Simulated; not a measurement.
# Bilayer TaS₂ as photoemission might map it

Two sheets of TaS₂, cut from the crystal (space group P3̄m1), with relaxed atoms (a = 3.350 Å in the plane). On the left, the states along lines of the zone; on the right, cuts at fixed wave vector, each scaled to its own maximum. Calculated with the PBE functional (a plane-wave cutoff of 420 eV and 12 × 12 × 1 k-points). Zero is the Fermi level.

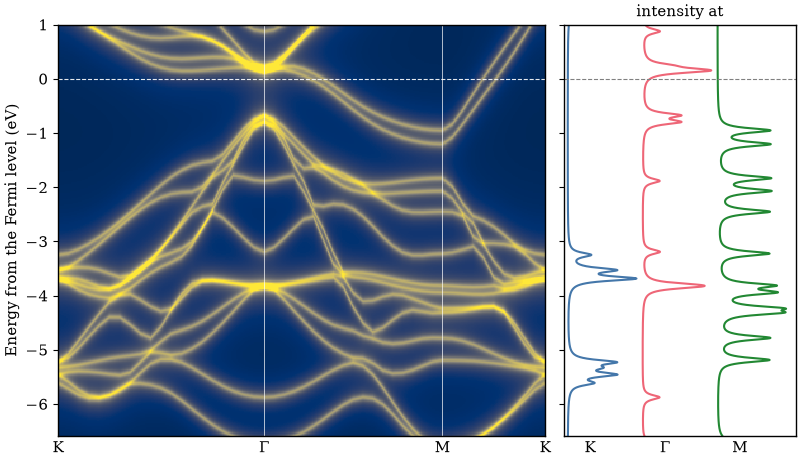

Bands cross the Fermi level on this path, so the sheet is a metal in this calculation. Read downwards, the filled peaks at M begin at −0.96, −1.21, −1.84 and −2.07 eV.

For this picture levels are drawn 100 meV wide (full width at half height), and joined by number between the computed points, so a crossing can look like a narrow gap; bright means much weight. Intensities here are pure spectral weight; light polarisation and matrix elements would change them. Photoemission itself sees only the part below zero. The real material distorts into a charge-density wave below some temperature, which this small cell can't hold. The run has no spin–orbit coupling, which matters for Ta.

Measured cost: 4.2 s on 4 threads of AMD EPYC 9R14 (Zen 4), shared host (SCF, states at listed k-points, fields at the nuclei and DOS, PBE, TaS2, 6 atoms, k-mesh 12×12×1, cutoff 420 eV).
